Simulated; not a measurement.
# HgSe: simulated valence spectra at two photon energies

HgSe, cubic, space group F4̄3m (No. 216), with a = 6.078 Å. An r²SCAN calculation by the program (a plane-wave cutoff of 500 eV and 8 × 8 × 8 k-points); the density of states was taken on 14 × 14 × 14 k-points. Each shell's density of states is weighted with its atomic cross section and its angular factor (unpolarised light, analyser at 90°) and broadened (Gaussian of 0.1 eV, Lorentzian of 0.1 eV growing by 0.05 eV per eV of depth).

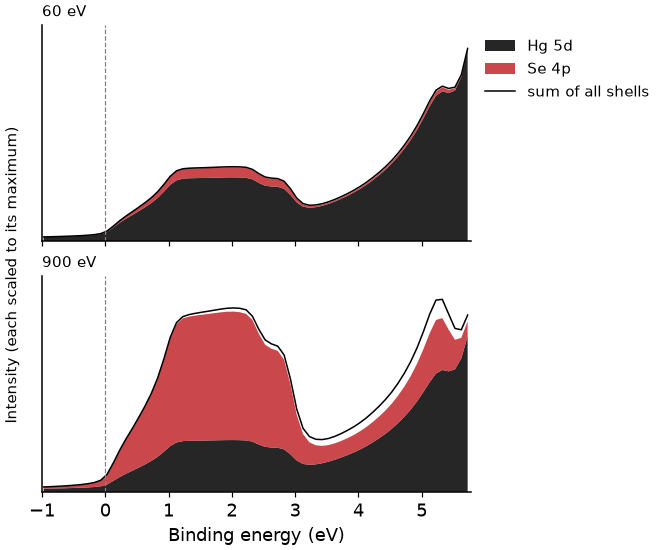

At 60 eV the plotted intensity is nearly all Hg 5d (92 %). At 900 eV the plotted intensity is a mix of Se 4p (50 %) and Hg 5d (44 %). The share of Se 4p grows the most on going to the higher photon energy. Between 60 and 900 eV the cross section per electron falls by a factor of 260 for Hg 5d and of 23 for Se 4p. Other strong lines lie outside the plot: Hg 5d at 6.7 eV and Se 4s at 13.4 eV (with 900 eV photons). Measured levels of such inner shells lie deeper. Spin–orbit coupling, left out here, splits the Hg 5d line. With the lifetime broadening chosen here, their tails reach into the plot and count in the shares.

Measured spectra hold satellites and a background too, and their peaks are shifted by self-energy effects. Counted by oxidation states this would be a semiconductor: r²SCAN makes gaps too small and may have closed this one. Spin–orbit coupling is left out; it splits the Hg 5d level in two, over 1 eV apart.

Cost of the run (SCF, bands and DOS, r2SCAN, HgSe, 2 atoms, k-mesh 8×8×8, cutoff 500 eV, dense mesh 14×14×14): 19 s of wall time on 2 threads of Arm Neoverse V2, shared host.
